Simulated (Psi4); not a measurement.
# C2H5F (SMILES CCF), step by step

Wanted: a geometry optimisation (PBEh-3c/def2-mSVP), then the harmonic vibrations of C2H5F. 

The results are computed with Psi4 1.11.

**Measured values to compare with.**

From NIST CCCBDB, for the gas: dipole moment 1.96 D.

How close the calculation comes is told below.

## 1. Starting point

C2H5F: 8 atoms, total charge 0, spin state singlet. SMILES: `CCF`. The coordinates come from a PBE0-D4/def2-TZVP relaxation. The run starts from this shape.

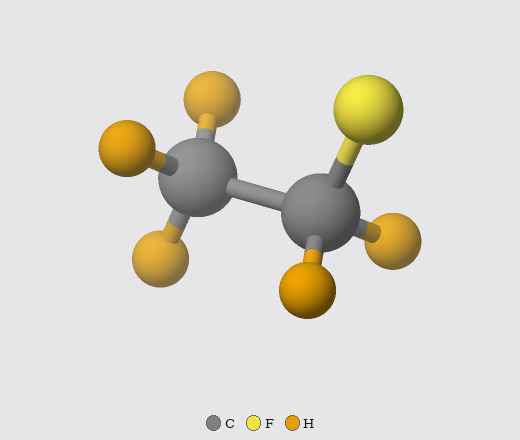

The structure, seen from a chosen angle (carbon grey, fluorine yellow, hydrogen amber).

## 2. A structure relaxation at PBEh-3c/def2-mSVP (density fitting) (run 1)

c2h5f.dat reads:

```
memory 1.6 GB

molecule m {
  C
  C 1 1.503643
  F 2 1.386054 1 110.09735
  H 1 1.092988 2 109.86921 3 -179.99878
  H 1 1.091561 4 108.36245 2 121.1445
  H 1 1.091487 5 108.63345 4 -117.53214
  H 2 1.094319 3 107.38351 1 121.66408
  H 2 1.094351 7 108.64763 3 -115.84888
}

set {
  geom_maxiter 60
}

e, wfn = opt('pbeh-3c', return_wfn=True)
```

Launch:

```
psi4 -n 1 c2h5f.dat c2h5f.out
```

c2h5f.out:

```text
[...]
  Running in c1 symmetry.
[...]
  Nuclear repulsion =   79.415965941215816
[...]
  Multiplicity = 1
[...]
  Nalpha       = 13
  Nbeta        = 13
[...]
    Number of basis functions: 55
[...]
   @DF-RKS iter   1:  -178.57731671113339   -4.35846e-01   8.74831e-03 ADIIS/DIIS
[...]
   @DF-RKS iter   7:  -178.69166713957443    0.00000e+00   3.32523e-09 DIIS
[...]
  @DF-RKS Final Energy:  -178.69166713957443
   => Energetics <=
    Nuclear Repulsion Energy =             79.3501310694080075
    One-Electron Energy =                -402.2163810934728190
    Two-Electron Energy =                 157.6944711942732340
    DFT Exchange-Correlation Energy =     -13.5334626027883509
    Empirical Dispersion Energy =           0.0135742930054846
    VV10 Nonlocal Energy =                  0.0000000000000000
    Total Energy =                       -178.6916671395744345
[...]
 Multipole Moments:
 ------------------------------------------------------------------------------------
     Multipole            Electronic (a.u.)      Nuclear  (a.u.)        Total (a.u.)
 ------------------------------------------------------------------------------------
 L = 1.  Multiply by 2.5417464519 to convert [e a0] to [Debye]
 Dipole X            :          0.0000017           -0.0000016            0.0000001
 Dipole Y            :         -3.3892898            4.0417358            0.6524461
 Dipole Z            :          3.6513110           -3.9787456           -0.3274346
 Magnitude           :                                                    0.7299995
[...]
  -Total Gradient:
     Atom            X                  Y                   Z
    ------   -----------------  -----------------  -----------------
       1       -0.000000784954    -0.000003559818     0.000040434793
       2        0.000000911068     0.000015850776    -0.000026139000
       3       -0.000000198343    -0.000057991754    -0.000033945028
       4        0.000000096831     0.000025417829    -0.000019426040
       5        0.000005784269     0.000025576486    -0.000029871001
       6       -0.000005378821     0.000025479898    -0.000029959032
       7        0.000009527951    -0.000050425332    -0.000026914359
       8       -0.000009957992    -0.000050402269    -0.000026866323
[...]
    Final optimized geometry and variables:
    Molecular point group: c1
    Full point group: C1
    Geometry (in Angstrom), charge = 0, multiplicity = 1:
    C
    C             1    1.507771
    F             2    1.384381      1  110.479734
    H             1    1.090493      2  109.866023      3  179.999930
    H             1    1.089597      4  107.854656      2  121.597836
    H             1    1.089598      5  108.333687      4 -116.492486
    H             2    1.092529      3  108.124256      1  121.612002
    H             2    1.092529      7  108.067233      3 -116.812652
    Psi4 run time: 0:00:10.72
[...]
```

The script printed:

```text
Optimizer: Optimization complete!
```

Run time: 11 s. Hardware: 1 thread of AMD EPYC 9R45 (Zen 5), shared host; peak memory 0.52 GiB.

Step by step:

```
step  energy from the first frame kept (eV)  largest force (eV/Å)
   0                                 0.0000                0.2881
   1                                -0.0029                0.1045
   2                                -0.0031                0.0316
   3                                -0.0031                0.0035
```

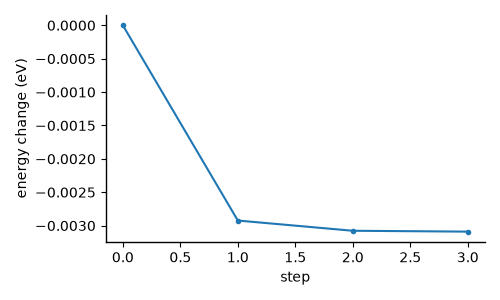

Energy along the run.

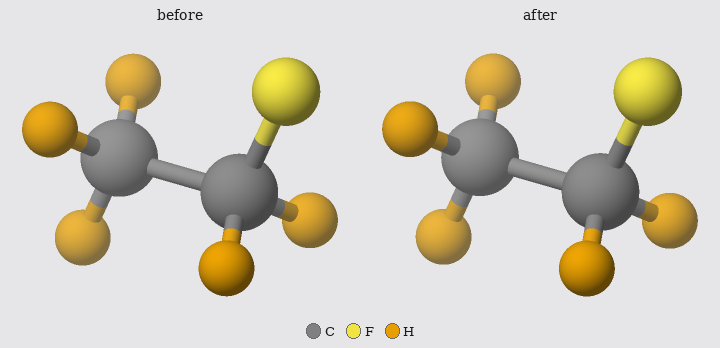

Before and after, at one scale.

After the run. Bond lengths: C1–C2 1.508 Å, C2–F3 1.384 Å, C1–H4 1.090 Å, C1–H5 1.090 Å, C1–H6 1.090 Å, C2–H7 1.093 Å, C2–H8 1.093 Å. Some angles: C1–C2–F3 110.5°, C1–C2–H7 111.0°, C1–C2–H8 111.0°, F3–C2–H7 108.1°, F3–C2–H8 108.1°, C2–C1–H4 109.9°, C2–C1–H5 111.4°, C2–C1–H6 111.4°, H7–C2–H8 108.1°, H4–C1–H5 107.9°.

## 3. Vibrational wavenumbers at PBEh-3c/def2-mSVP (density fitting) (run 2)

c2h5f.py reads:

```python
import psi4

psi4.set_memory(1600000000)
psi4.set_num_threads(1)
psi4.core.set_output_file('output.dat', False)

m = psi4.geometry("""
0 1
C     -0.432347     0.572495    -0.265962
C      0.379977    -0.596707     0.230497
F      1.665465    -0.193150     0.548577
H     -1.442214     0.243686    -0.513401
H      0.006086     1.008893    -1.162932
H     -0.510951     1.352051     0.491228
H      0.447426    -1.377301    -0.530912
H     -0.070128    -1.033800     1.124910
units angstrom
""")

psi4.set_options(dict(t=298.15, rotational_symmetry_number=1))

e, wfn = psi4.frequency("pbeh-3c", return_wfn=True)
print(f'total energy {e:.8f} hartree = {e * 27.211386:.5f} eV')
print('wavenumbers / cm^-1:', wfn.frequencies().np.round(1))
```

Launch:

```
python c2h5f.py
```

output.dat (excerpt; [...] marks lines left out):

```text
[...]
  Running in c1 symmetry.
[...]
  Nuclear repulsion =   79.350117560016670
[...]
  Multiplicity = 1
[...]
  Nalpha       = 13
  Nbeta        = 13
[...]
    Number of basis functions: 55
[...]
   @DF-RKS iter   1:  -178.57759988912468   -4.35359e-01   8.74262e-03 DIIS/ADIIS
[...]
   @DF-RKS iter  10:  -178.69166400362644   -1.19371e-12   3.64787e-09 DIIS
[...]
  @DF-RKS Final Energy:  -178.69166400362644
   => Energetics <=
    Nuclear Repulsion Energy =             79.3612269696347568
    One-Electron Energy =                -402.2377398197193088
    Two-Electron Energy =                 157.7053410454172422
    DFT Exchange-Correlation Energy =     -13.5340729391005876
    Empirical Dispersion Energy =           0.0135807401414647
    VV10 Nonlocal Energy =                  0.0000000000000000
    Total Energy =                       -178.6916640036264425
[...]
  -Total Gradient:
     Atom            X                  Y                   Z
    ------   -----------------  -----------------  -----------------
       1        0.000004536520     0.000000024812     0.000078028604
       2       -0.000270559504    -0.000758573590     0.000194978345
       3        0.000021600357     0.000062952762    -0.000064041193
       4       -0.000026339726    -0.000004436824    -0.000007958840
       5       -0.000030044994     0.000001203177    -0.000007440597
       6       -0.000039340676     0.000016992810    -0.000021742340
       7       -0.000060561246     0.000532245007     0.000778740866
       8        0.000373798943     0.000310089882    -0.000992250122
[...]
  ==> Harmonic Vibrational Analysis <==
[...]
  Freq [cm^-1]                 279.9986            428.1329            837.1308
[...]
  IR activ [km/mol]             0.5112              5.8462              0.8768
[...]
  Freq [cm^-1]                 925.7181           1122.0527           1174.5496
[...]
  IR activ [km/mol]             9.3103             55.1258             45.1958
[...]
  Freq [cm^-1]                1223.5180           1340.5659           1455.9448
[...]
  IR activ [km/mol]             6.0520              0.0150              4.1943
[...]
  Freq [cm^-1]                1491.5346           1539.2493           1553.3076
[...]
  IR activ [km/mol]            40.6667              5.8084              2.5207
[...]
  Freq [cm^-1]                1582.3152           3113.4361           3126.9083
[...]
  Freq [cm^-1]                3161.4976           3209.1884           3219.5617
[...]
```

The script printed:

```text
Warning: used thermodynamics relations inappropriate for low-frequency modes: ['279.9986' '428.1329']
total energy -178.69166714 hartree = -4862.44793 eV
wavenumbers / cm^-1: [ 280.   428.1  837.1  925.7 1122.1 1174.5 1223.5 1340.6 1455.9 1491.5
 1539.2 1553.3 1582.3 3113.4 3126.9 3161.5 3209.2 3219.6]
```

Run time: 1.9 min. Hardware: 1 thread of AMD EPYC 9R45 (Zen 5), shared host; peak memory 0.5 GiB.

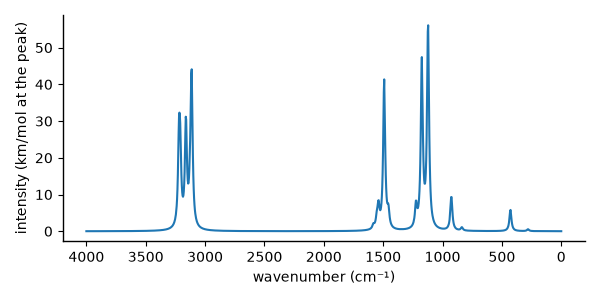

Harmonic infrared spectrum, unscaled, lines broadened by 10 cm⁻¹.

## 4. Outcome

| quantity | value |
| --- | --- |
| run 1, PBEh-3c/def2-mSVP: total energy at the end | -178.69167 Eh |
| run 1, PBEh-3c/def2-mSVP: dipole moment | 1.86 D |
| run 1, PBEh-3c/def2-mSVP: HOMO energy | -10.42 eV |
| run 1, PBEh-3c/def2-mSVP: LUMO energy | 4.10 eV |
| run 1, PBEh-3c/def2-mSVP: HOMO–LUMO gap | 14.52 eV |
| run 2, PBEh-3c/def2-mSVP: lowest harmonic wavenumber | 280 cm⁻¹ |
| run 2, PBEh-3c/def2-mSVP: highest harmonic wavenumber | 3220 cm⁻¹ |
| run 2, PBEh-3c/def2-mSVP: zero-point energy | 184.1 kJ/mol |
| run 2, PBEh-3c/def2-mSVP: ideal-gas entropy at 298.15 K (symmetry number 1 as used) | 62.7 cal/(mol K) |

In words: The optimisation (run 1, PBEh-3c/def2-mSVP) took 4 steps and changed the energy by -0.003 eV. All 18 modes (run 2, PBEh-3c/def2-mSVP) are real, so the shape is a minimum at this level. The measured dipole moment is 1.96 D (NIST CCCBDB); the computed value is 0.10 D (5 %) too low.
